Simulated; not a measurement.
# ZrS2 (P-3m1): a volume series of phonon spectra, part 2 of 4

Which modes of ZrS2 drive its thermal expansion? The starting cell is a computed one from a database.

DFT LDA, scalar-relativistic, plane waves, PAW; PAW set soft_1.

So far. Step 2 (Probe on a coarse mesh): The start is under -4.5 GPa at this level and looks like an insulator or semiconductor on this mesh.

### 5. Relaxing to small residual forces and stress

The relaxation is repeated with tighter thresholds on force and stress, since phonons are sensitive to what is left; a change of mesh or smearing in the input moves the cell too.

Input file input.yaml:

```yaml
crystal:
  lattice:
    - [3.5961868324, 0.0, 0.0]
    - [-1.7980934162, 3.1143891536, 0.0]
    - [0.0, 0.0, 5.6547584052]
  atoms:
    - { symbol: Zr, position: [0.0, 0.0, 0.0] }
    - { symbol: S, position: [0.6666666667, 0.3333333333, 0.7433221021] }
    - { symbol: S, position: [0.3333333333, 0.6666666667, 0.2566778979] }
kpoints:
  mp_grid: { grid: [12, 12, 6] }
hamiltonian:
  xc: lda
  pseudopotentials: { kind: paw, paw: { folder: soft_1 }, xc_functional: pbe }
scf:
  occupations: { method: fixed }
  lower_state_search: "off"
output:
  forces: true
  stress: true
  eigenvalues: true
relax:
  adjacent_minimum: "off"
  f_tol: 0.001
  max_steps: 60
  cell: { stress_tol: 0.01 }
```

Started as:

```bash
$ dft run input.yaml --threads 18 --pin off --max-ram 92160MiB --backend cuda --events-out ev --progress --plain --runs-dir out --max-vram 78GiB
```

Numbers of over 12 decimals in the logs are rounded to 6 here.

The log of the run:

```text
[...]
Crystal: 3 atoms, lattice volume = 63.333 Å³
Basis set: ecut = 420 eV, 1231 PW (Γ)
Bands: 16, of which v1, the nominal top of the filled ones, is band 12 counted from 1 (11 counted from 0)
Symmetry: 12 space group operations
[...]
k-points: 100 of 864
[...]
--- Relaxed structure (3 steps of the walk, 2 accepted, 1 SCFs on fresh bases) ---
[...]
cell:  # Å, volume = 63.2942 Å³
    - [3.595500, 0.0, -1.9380406324641897e-19]
    - [-1.797750, 3.113794, 0]
    - [-3.0474366507693066e-19, 0.0, 5.653462]
  atoms:
    - { symbol: Zr, position: [0, 0.0, 0.0] }
    - { symbol: S, position: [0.666667, 0.333333, 0.743187] }
    - { symbol: S, position: [0.333333, 0.666667, 0.256813] }
[key lines of the parts left out:]
SCF converged after 9 iterations
Free energy (F): -5821.294664 eV
Fermi energy:    8.051086 eV
P = ⅓ Tr σ = 0.0010 GPa (0.010 kbar)
```

Wall time 3.8 s (1 × NVIDIA GB200 with 18 threads of Arm Neoverse V2, shared host); peak memory 1.1 GiB; 13 s of CPU time.

Little changed from the start: no atom moved by 0.005 Å and no cell edge by 0.1 %.

This step gave:

```
pressure          : 9.69e-4 GPa
gap on the k-mesh : 0.4657 eV
volume per atom   : 21.10 Å³/atom
```

The residual pressure is 9.7e-4 GPa, small enough for phonons.

### 6. Phonons, V/V0 1

The same q-mesh and k-mesh are kept at every volume, so that much of their error can cancel in the differences.

input.yaml, the sections that differ from step 5:

```yaml
crystal:
  lattice:
    - [3.5954995104, 0.0, 0.0]
    - [-1.7977497552, 3.1137939153, 0.0]
    - [0.0, 0.0, 5.6534620303]
  atoms:
    - { symbol: Zr, position: [0.0, 0.0, 0.0] }
    - { symbol: S, position: [0.6666666667, 0.3333333333, 0.7431865134] }
    - { symbol: S, position: [0.3333333333, 0.6666666667, 0.2568134866] }
output:
  eigenvalues: true
phonons:
  method: dfpt
  dielectric: true
  rigid_motions: translations
  qmesh: [3, 3, 2]
  temperatures: { t_max: 1000, t_step: 50 }
  qpath:
    path:
      - [[0.0, 0.0, 0.0], [0.5, 0.0, 0.0], [0.33333333, 0.33333333, 0.0], [0.0, 0.0, 0.0], [0.0, 0.0, 0.5], [0.5, 0.0, 0.5], [0.33333333, 0.33333333, 0.5], [0.0, 0.0, 0.5]]
      - [[0.5, 0.0, 0.5], [0.5, 0.0, 0.0]]
      - [[0.33333333, 0.33333333, 0.0], [0.33333333, 0.33333333, 0.5]]
    npoints: 10
# kpoints, hamiltonian, scf: as in step 5
# relax: removed
```

The log of the run:

```text
Warning: phonons: the dynamical matrix that this run interpolates holds no multipole term above the dipole-dipole one, and a site of this crystal is no centre of inversion, so its interpolated transverse optical and acoustic branches and sound speeds can stay off near Gamma, and the density of states and the thermodynamics with them. What a run solves at a wave vector of phonons.qpoints, Gamma apart, where the deck admits one, is free of this, and under fd what a larger phonons.supercell samples
[...]
Crystal: 3 atoms, lattice volume = 63.294 Å³
Basis set: ecut = 420 eV, 1231 PW (Γ), exchange–correlation on 50×50×80 points (8 copies of the dense FFT grid, shifted against one another)
Bands: 16, of which v1, the nominal top of the filled ones, is band 12 counted from 1 (11 counted from 0)
Symmetry: 12 space group operations
k-points: 242 of 864 (irreducible under 2 space group operations, time reversal used)
[...]
SCF iter   1: F=—  HF=-5822.790444 eV  |F-HF|=—  |Δ(HF+E_count)|=         —  Δρ=5.46e-2  dr2=6.86e0  ethr=3.10e-3  ⟨swp⟩=4.7  Hψ=19698  notcnv=0  defer=450
[...]
SCF iter   2: F=—  HF=-5821.537893 eV  |F-HF|=—  |Δ(HF+E_count)|=    1.25e0  Δρ=2.27e-2  dr2=7.74e-1  ethr=3.10e-3  ⟨swp⟩=3.5  Hψ=9060  notcnv=0  defer=409
[...]
SCF iter  10: F=-5821.294665 eV  HF=-5821.294665 eV  |F-HF|=7.28e-12  |Δ(HF+E_count)|=  8.37e-11  Δρ=2.05e-7  dr2=2.65e-11  ethr=1.00e-12  ⟨swp⟩=11.3  Hψ=28318  notcnv=0
SCF 1 converged in 10 iterations: F = -5821.294665 eV  dr2 = 2.65e-11
[...]
NSCF: frozen V_eff on 100 k-points, pencils in batches of 32, up to order 64
[...]
NSCF: frozen V_eff on 100 k-points
[...]
DFPT response loops at q = (0, 0, 0) (fractional): preconditioner auto → Resta (q_TF=auto, 2.321 Å⁻¹)  ε∞=11.4 (no band partly filled); β = 1.00, the filter's whole step (`scf.mixing.beta` (0.50) is not read by the response loops at its default; to damp them type it under 1.00, their step now; it binds the ground state too); Anderson in place of MSR1; while a model of the screening serves, it and β = 1 on shorter waves in the place of filter and β
[...]
DFPT response loops at Γ: preconditioner auto → Resta (q_TF=auto, 2.321 Å⁻¹)  ε∞=11.4 (no band partly filled); β = 1.00, the filter's whole step (`scf.mixing.beta` (0.50) is not read by the response loops at its default; to damp them type it under 1.00, their step now; it binds the ground state too); Broyden in place of MSR1
[...]
SCF 1 converged in 3 iterations: F = -5821.293455 eV  dr2 = 1.77e-8
[...]
SCF converged after 10 iterations
[...]
ASR residual: 1.182e-4 → 0.000e0 eV/Å²; symmetrization residual: 8.231e-10 eV/Å²
  ASR residual per site (eV/Å²): 1.18e-4 6.58e-5 6.58e-5
  Γ frequencies (cm⁻¹): 0.00 0.00 0.00 165.27 165.27 255.07 255.07 320.87 326.19
  ε∞ (high-frequency dielectric tensor):
       13.142517    -0.000000     0.000000
       -0.000000    13.142517     0.000000
        0.000000     0.000000     7.488545
  ε⁰ (static dielectric tensor: ions relaxed, cell fixed):
       50.597247     0.000000     0.000000
        0.000000    50.597247     0.000000
        0.000000     0.000000     8.451569
  ε⁰ − ε∞ (ionic part):
       37.454730     0.000000     0.000000
        0.000000    37.454730     0.000000
        0.000000     0.000000     0.963024
  softest optical mode at Γ: 165.27 cm⁻¹; the repairs (sum rule, projections) moved no ω² at Γ by more than (0.75 cm⁻¹)²
  Born effective charges Z* (e; rows j = field, columns β = displacement):
    site 0:
         7.03928   -0.00000    0.00000
        -0.00000    7.03928   -0.00000
         0.00000   -0.00000    2.22773
    site 1:
        -3.51964    0.00000   -0.00000
        -0.00000   -3.51964    0.00000
        -0.00000    0.00000   -1.11387
    site 2:
        -3.51964    0.00000   -0.00000
         0.00000   -3.51964    0.00000
        -0.00000    0.00000   -1.11387
  Z* charge neutrality: 4.861e-3 e pre-enforcement
  solved inside a basis spanned on kpoints, on 12×12×6 k-points, its susceptibility summed on 16×16×10: ε∞ is read to err by 6.2e-2, Z* by 6.7e-2 e (field_mesh: kpoints solves on kpoints); Z* is corrected for what the basis lacks
  optical modes at Γ without the LO–TO term, one row a degenerate level:
      ω (cm⁻¹)  modes    IR ((D/Å)²/amu)
        165.27      2            60.7217
        255.07      2             0.0000
        320.87      1             0.0000
        326.19      1             3.0408
  optical modes at Γ + LO–TO along q̂ = [1.0000, 0.0000, 0.0000]:
      ω (cm⁻¹)  modes    IR ((D/Å)²/amu)
        165.27      1            30.3609
        255.07      2             0.0000
        320.87      1             0.0000
        324.28      1            30.3609
        326.19      1             3.0408
  optical modes at Γ + LO–TO along q̂ = [0.0000, 1.0000, 0.0000]:
      ω (cm⁻¹)  modes    IR ((D/Å)²/amu)
        165.27      1            30.3609
        255.07      2             0.0000
        320.87      1             0.0000
        324.28      1            30.3609
        326.19      1             3.0408
  optical modes at Γ + LO–TO along q̂ = [0.0000, 0.0000, 1.0000]:
      ω (cm⁻¹)  modes    IR ((D/Å)²/amu)
        165.27      2            60.7217
        255.07      2             0.0000
        320.87      1             0.0000
        346.53      1             3.0408
--- Phonons (arbitrary-q DFPT): 6 irreducible q on the 3×3×2 mesh ---
  q = [0.0000, 0.0000, 0.0000] (star 1, of the zone-centre solve; hermiticity 1.12e-10, symmetrization 6.47e-14): -0.00 0.00 0.00 165.27 165.27 255.07 255.07 320.87 326.19
  q = [0.0000, 0.0000, -0.5000] (star 1, 4 solved perturbations in 492 linear systems a pass and spin channel, the states on 100 of 864 k-point pairs; hermiticity 2.44e-10, symmetrization 3.24e-12): 32.16 32.16 65.27 171.37 171.37 253.04 253.04 315.08 347.94
[...]
sum rule: each row above includes the acoustic sum rule's correction from the zone centre's row sums; it moved no ω² by more than (0.75 cm⁻¹)²
  mesh force constants: q→R imaginary residual 0.00e0; ASR residual 1.182e-4 → 0.000e0 eV/Å²; symmetrization residual 1.243e-14 eV/Å²
  interpolated dispersion: 94 rows × 9 modes
  density of states and harmonic sums: on the 21×21×12 q-mesh, interpolated from the force constants of a 3×3×2 supercell (with the dipole–dipole term)
  largest difference from the sums on the solved wave vectors: F 3.65e-2 eV, S 5.08e-5 and C_V 1.42e-5 eV/K
  zero-point energy: 0.121928 eV/cell   skipped modes (ω ≤ 0): 3   left out of the sums: 6.30e-5 of the cell's modes: C_V's classical limit lies that fraction below 3 k_B per atom; for a crystal, a wire or a layer, F and S can be off by more, and a phonons.interpolated_qmesh denser along its periods is the remedy for the sampling
```

It took 15 s on 1 × NVIDIA GB200 with 18 threads; peak memory 2.5 GiB; 88 s of CPU time.

Numbers from this step:

```
lowest frequency on the path             : 0 cm⁻¹
zero-point energy                        : 0.1219 eV/cell
point group                              : -3m
highest frequency                        : 347.9 cm⁻¹
Debye temperature from the second moment : 438 K
```

LO-TO term included. The phonon branches at the labelled points (cm⁻¹):

```csv
point,branch 1,branch 2,branch 3,branch 4,branch 5,branch 6,branch 7,branch 8,branch 9
Γ,0,0,0,165,255,255,321,324,326
M,60,124,192,195,251,252,279,327,333
K,70,180,180,244,244,250,306,306,315
Γ,0,0,0,165,255,255,321,324,326
A,32,32,65,171,171,253,253,315,348
L,54,126,186,196,250,252,283,324,332
H,66,181,181,244,244,249,306,306,314
A,32,32,65,171,171,253,253,315,348
jump to L,54,126,186,196,250,252,283,324,332
M,60,124,192,195,251,252,279,327,333
jump to K,70,180,180,244,244,250,306,306,315
H,66,181,181,244,244,249,306,306,314
```

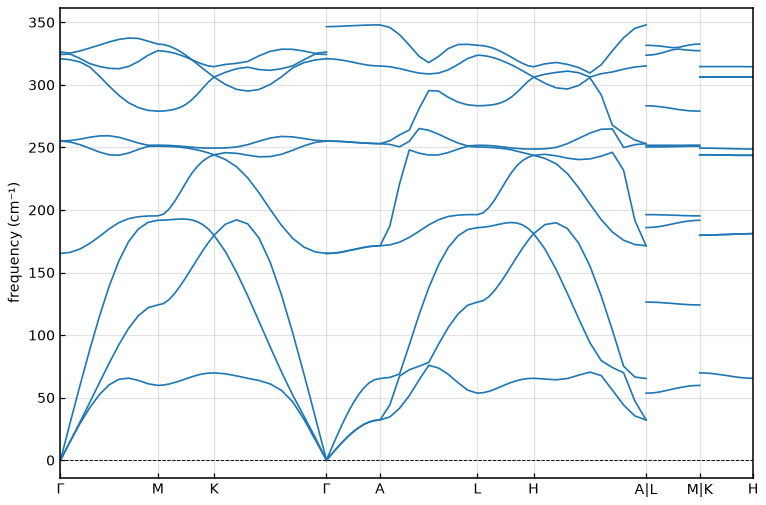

Phonon branches along the path.

The phonon density of states has structure finer than the step of the table below, so its rows give means over 20 cm⁻¹, whole bins alone (the curve runs from 2.5 to 348 cm⁻¹). Peaks (cm⁻¹: height): 62.5: 0.0819, 187.5: 0.0607, 247.5: 0.116, 292.5: 0.0451, 312.5: 0.109.

Tetrahedra on 21 21 12, mean over bins of 5 cm⁻¹. Table of phonon density of states by wavenumber; means over each step:

```csv
wavenumber (cm⁻¹),phonon density of states (1/cm⁻¹/cell)
20,0.00137
40,0.00625
60,0.0457
80,0.0155
100,0.0102
120,0.0157
140,0.0134
160,0.0128
180,0.0329
200,0.0291
220,0.0123
240,0.0547
260,0.0526
280,0.0203
300,0.0363
320,0.0757
```

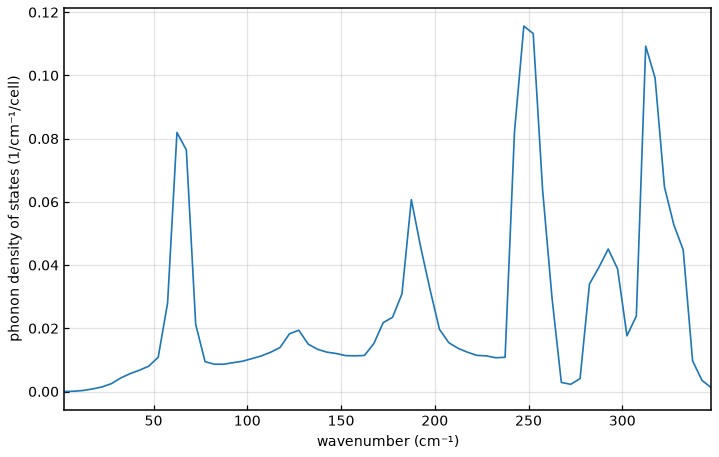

Phonon density of states against wavenumber.

Harmonic. Thermo, by row:

```csv
T (K),F_vib (meV/atom),S (J/mol-atom/K),C_V (J/mol-atom/K)
0,40.64,0,0
50,40.2,2.644,4.748
100,37.44,8.211,12.09
150,31.63,14.17,17.18
200,22.86,19.54,19.98
250,11.51,24.18,21.55
300,-2.09,28.2,22.5
350,-17.64,31.72,23.11
400,-34.9,34.83,23.52
450,-53.68,37.62,23.8
500,-73.84,40.14,24.01
550,-95.24,42.44,24.17
600,-117.8,44.54,24.29
650,-141.4,46.49,24.39
700,-165.9,48.3,24.46
750,-191.4,49.99,24.52
800,-217.7,51.58,24.57
850,-244.9,53.07,24.61
900,-272.7,54.48,24.65
950,-301.3,55.81,24.68
1000,-330.6,57.08,24.7
```

The modes has structure finer than the step of the table below, so its rows give means over 25 cm⁻¹, whole bins alone (the curve runs from -10 to 368 cm⁻¹). Peaks (cm⁻¹: height): S 63.8: 0.0216, 189.9: 0.0292, 249.4: 0.116, 292.2: 0.0361, 313.6: 0.0914; Zr 63.8: 0.0623, 118.5: 0.0173, 189.9: 0.0326, 251.8: 0.0147, 325.5: 0.0143.

Phonopy on the run's constants, 19x19x11 mesh, Gaussian sigma 2.7 cm⁻¹. The modes by wavenumber; means over each step; values in 1/cm⁻¹/cell:

```csv
wavenumber (cm⁻¹),S,Zr
25,9.9e-4,0.00155
50,0.00575,0.0137
75,0.00876,0.0234
100,0.00245,0.00767
125,0.00309,0.0133
150,0.00290,0.00823
175,0.0118,0.0136
200,0.0208,0.00959
225,0.0107,0.00119
250,0.0713,0.00688
275,0.0148,0.00163
300,0.0347,0.00579
325,0.0505,0.0125
350,0.00144,8.4e-4
```

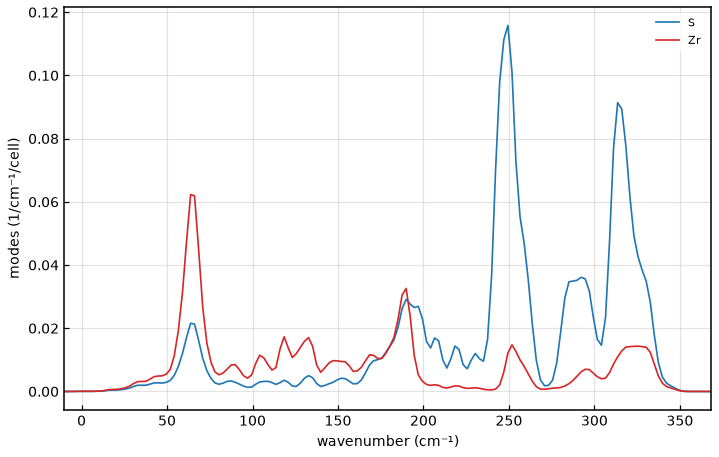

Modes against wavenumber.

Born charge (rows field, columns displacement) (e), principal values of the symmetric part by kind of site:

```csv
atom,atoms with these values,low,middle,high,mean
Zr1,1,2.23,7.04,7.04,5.44
S2,2,-3.52,-3.52,-1.11,-2.72
```

In full for S2:

```
-3.52  0.00  0.00
 0.00 -3.52  0.00
 0.00  0.00 -1.11
```

ε∞:

```
13.14  0.00  0.00
 0.00 13.14  0.00
 0.00  0.00  7.49
```

No LO-TO term. Modes at Γ, with each element's share of the kinetic energy:

```csv
mode,frequency (cm⁻¹),symmetry,Zr %,S %
1,0.0,-,59,41
2,0.0,-,59,41
3,0.0,-,59,41
4,165.3,Eu,41,59
5,165.3,Eu,41,59
6,255.1,Eg,0,100
7,255.1,Eg,0,100
8,320.9,A1g,0,100
9,326.2,A2u,41,59
```

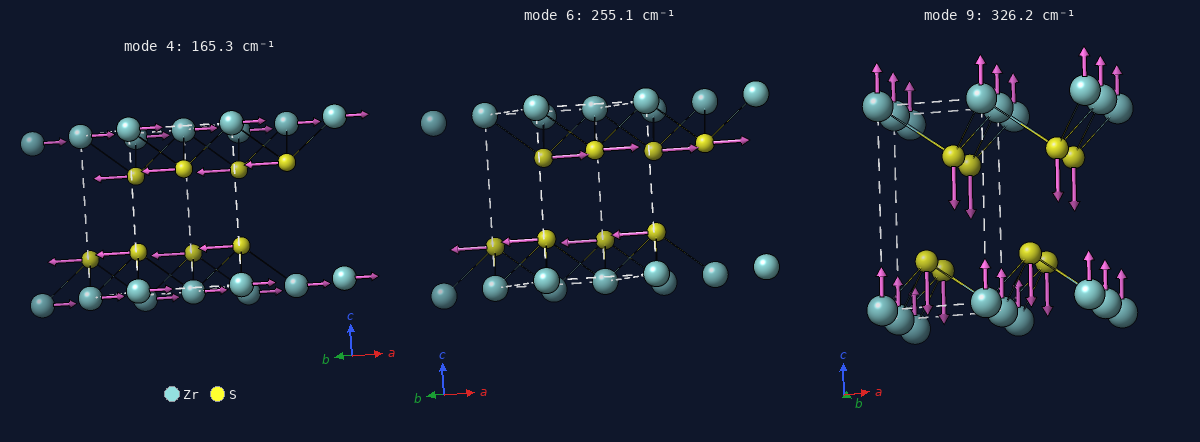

Displacement patterns of modes 4, 6 and 9 at Γ; arrows are exaggerated. Bonds to atoms that aren't drawn are left out. 2×2×1 cells are drawn. Some periodic images of atoms are drawn too.

No mode is imaginary beyond numerical noise at the solved wavevectors.

### 7. A cell at another volume, V/V0 1.015

Each volume of the series is relaxed in shape and positions, since modes respond to internal strain as well.

The cell differs from the one that the last finished run ended in (a 3.595 → 3.613 Å, b 3.595 → 3.613 Å, c 5.653 → 5.682 Å).

input.yaml, the sections that differ from step 6:

```yaml
crystal:
  lattice:
    - [3.6133878621, 0.0, 0.0]
    - [-1.8066939311, 3.1292856823, 0.0]
    - [0.0, 0.0, 5.6815891701]
  atoms:
    - { symbol: Zr, position: [0.0, 0.0, 0.0] }
    - { symbol: S, position: [0.6666666667, 0.3333333333, 0.7431865134] }
    - { symbol: S, position: [0.3333333333, 0.6666666667, 0.2568134866] }
output:
  forces: true
  stress: true
  eigenvalues: true
relax:
  adjacent_minimum: "off"
  f_tol: 0.001
  max_steps: 60
  cell: { stress_tol: 0.01, fix: [volume] }
# kpoints, hamiltonian, scf: as in step 6
# phonons: removed
```

The log of the run:

```text
[...]
Crystal: 3 atoms, lattice volume = 64.244 Å³
Basis set: ecut = 420 eV, 1243 PW (Γ)
Bands: 16, of which v1, the nominal top of the filled ones, is band 12 counted from 1 (11 counted from 0)
Symmetry: 12 space group operations
[...]
k-points: 100 of 864
[...]
--- Relaxed structure (4 steps of the walk, 4 accepted, 1 SCFs on fresh bases) ---
[...]
cell:  # Å, volume = 64.2436 Å³
    - [3.604105, 2.87932578748852e-11, 0]
    - [-1.802052, 3.121246, 0]
    - [0, 0.0, 5.710895]
  atoms:
    - { symbol: Zr, position: [0, 0, 0.0] }
    - { symbol: S, position: [0.666667, 0.333333, 0.746214] }
    - { symbol: S, position: [0.333333, 0.666667, 0.253786] }
[key lines of the parts left out:]
SCF converged after 8 iterations
Free energy (F): -5821.293242 eV
Fermi energy:    7.775892 eV
P = ⅓ Tr σ = -0.4647 GPa (-4.647 kbar)
```

Wall time 4.7 s (1 × NVIDIA GB200 with 18 threads); peak memory 1.1 GiB; 16 s of CPU time.

Step by step:

```csv
step,energy less that of the first step (eV),largest force component (eV/Å),pressure (GPa),volume (Å³)
1,0.0000,0.1757,-1.55,64.24
2,-0.0004,0.1824,0.49,64.24
3,-0.0032,0.0045,-0.47,64.24
4,-0.0032,0.0001,-0.46,64.24
5*,-0.0032,0.0001,-0.46,64.24
```

Relaxation steps marked * repeat the geometry before them on a plane-wave basis chosen anew for their cell, so energy and pressure can jump there.

Forces are held to the 12 operations that the run works with; a distortion that breaks them can't arise in this run.

```csv
"conventional cell, symmetrised",before,after,change
a (Å),3.613,3.604,-0.3 %
b (Å),3.613,3.604,-0.3 %
c (Å),5.682,5.711,+0.5 %
volume (Å³/atom),21.41,21.41,-0.0 %
```

The atoms that moved most (Å, as changes of fractional coordinates times the final cell):

```csv
atom,dx,dy,dz,length
S2,0.000,0.000,0.017,0.017
S3,0.000,0.000,-0.017,0.017
```

The relaxed structure:

```cif
data_structure
_symmetry_space_group_name_H-M 'P 1'
_symmetry_Int_Tables_number 1
_cell_length_a 3.6041
_cell_length_b 3.6041
_cell_length_c 5.7109
_cell_angle_alpha 90.000
_cell_angle_beta 90.000
_cell_angle_gamma 120.000
_cell_volume 64.24
loop_
_atom_site_label
_atom_site_type_symbol
_atom_site_fract_x
_atom_site_fract_y
_atom_site_fract_z
_atom_site_occupancy
Zr1 Zr 0.00000 0.00000 0.00000 1
S2 S 0.66667 0.33333 0.74621 1
S3 S 0.33333 0.66667 0.25379 1
```

The relaxation ends with a largest force component of 9.9e-5 eV/Å.

### 8. Phonons, V/V0 1.015

The same q-mesh and k-mesh are kept at every volume, so that much of their error can cancel in the differences.

input.yaml, the sections that differ from step 7:

```yaml
crystal:
  lattice:
    - [3.6041046638, 0.0, 0.0]
    - [-1.8020523319, 3.1212461967, 0.0]
    - [0.0, 0.0, 5.7108953364]
  atoms:
    - { symbol: Zr, position: [0.0, 0.0, 0.0] }
    - { symbol: S, position: [0.6666666667, 0.3333333333, 0.7462144305] }
    - { symbol: S, position: [0.3333333333, 0.6666666667, 0.2537855695] }
output:
  eigenvalues: true
phonons:
  method: dfpt
  dielectric: true
  rigid_motions: translations
  qmesh: [3, 3, 2]
  temperatures: { t_max: 1000, t_step: 50 }
  qpath:
    path:
      - [[0.0, 0.0, 0.0], [0.5, 0.0, 0.0], [0.33333333, 0.33333333, 0.0], [0.0, 0.0, 0.0], [0.0, 0.0, 0.5], [0.5, 0.0, 0.5], [0.33333333, 0.33333333, 0.5], [0.0, 0.0, 0.5]]
      - [[0.5, 0.0, 0.5], [0.5, 0.0, 0.0]]
      - [[0.33333333, 0.33333333, 0.0], [0.33333333, 0.33333333, 0.5]]
    npoints: 10
# kpoints, hamiltonian, scf: as in step 7
# relax: removed
```

The log of the run:

```text
[...]
Crystal: 3 atoms, lattice volume = 64.244 Å³
Basis set: ecut = 420 eV, 1243 PW (Γ), exchange–correlation on 50×50×80 points (8 copies of the dense FFT grid, shifted against one another)
Bands: 16, of which v1, the nominal top of the filled ones, is band 12 counted from 1 (11 counted from 0)
Symmetry: 12 space group operations
k-points: 242 of 864 (irreducible under 2 space group operations, time reversal used)
[...]
ω (cm⁻¹)  modes    IR ((D/Å)²/amu)
[...]
optical modes at Γ + LO–TO along q̂ = [0.0000, 1.0000, 0.0000]:
      ω (cm⁻¹)  modes    IR ((D/Å)²/amu)
[...]
optical modes at Γ + LO–TO along q̂ = [0.0000, 0.0000, 1.0000]:
      ω (cm⁻¹)  modes    IR ((D/Å)²/amu)
        163.58      2            60.7897
        254.13      2             0.0000
        317.85      1             0.0000
        344.54      1             2.8429
--- Phonons (arbitrary-q DFPT): 6 irreducible q on the 3×3×2 mesh ---
[...]
interpolated dispersion: 94 rows × 9 modes
[...]
[key lines of the parts left out:]
SCF converged after 10 iterations
```

Elapsed: 15 s, on 1 × NVIDIA GB200 with 18 threads; peak memory 2.4 GiB; 1.9 min of CPU time.

No mode is imaginary beyond numerical noise at the solved wavevectors. The highest zone-centre mode (no LO–TO term) moved by -0.5 % for a volume change of +1.5 %.

[end of part 2 of 4]

[Logs are printed without paths, hosts, clocks, repeated set-up lines and the standing remarks that a program may print on its own settings, such as how far it seeks lower states.]

[Hosts, paths, dates, database ids (printed as entryN), source tags and the programs' standing remarks are cut or masked in the printed files.]

[A step with changed settings may run another functional than the one named; its input shows which.]

[Of the runs on displaced cells, only some may be shown.]
